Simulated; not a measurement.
# LaTe₂ seen along its three axes

LaTe₂ (space group P4/nmm, No. 129), with a = 4.491 Å and c = 9.115 Å. Cell and atoms were relaxed with PBEsol.

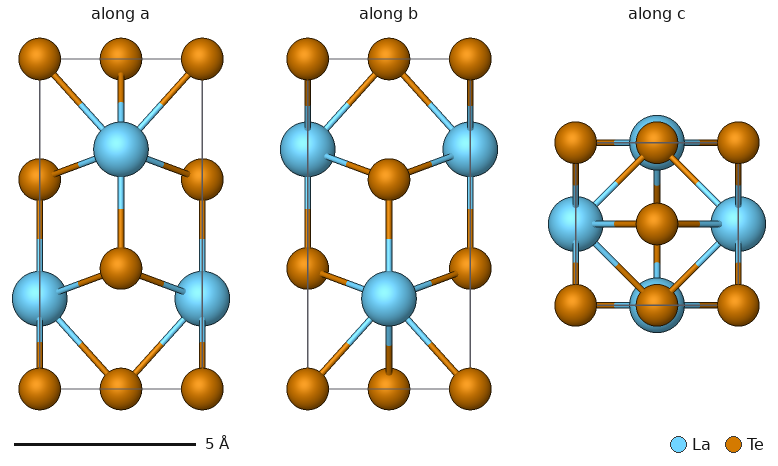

Down c the outline of the cell is a square, 4.49 Å on a side. The other two views show the cell's height c = 9.11 Å.

Atoms that lie behind one another merge in such a view: the 18 balls drawn show at 12 places down a, 12 places down b and 9 places down c.

Measured cost: 44 s on 8 threads of Arm Neoverse V2, shared host (cell relaxation, PBEsol, LaTe2, 6 atoms, k-mesh 10×10×6, cutoff 420 eV).
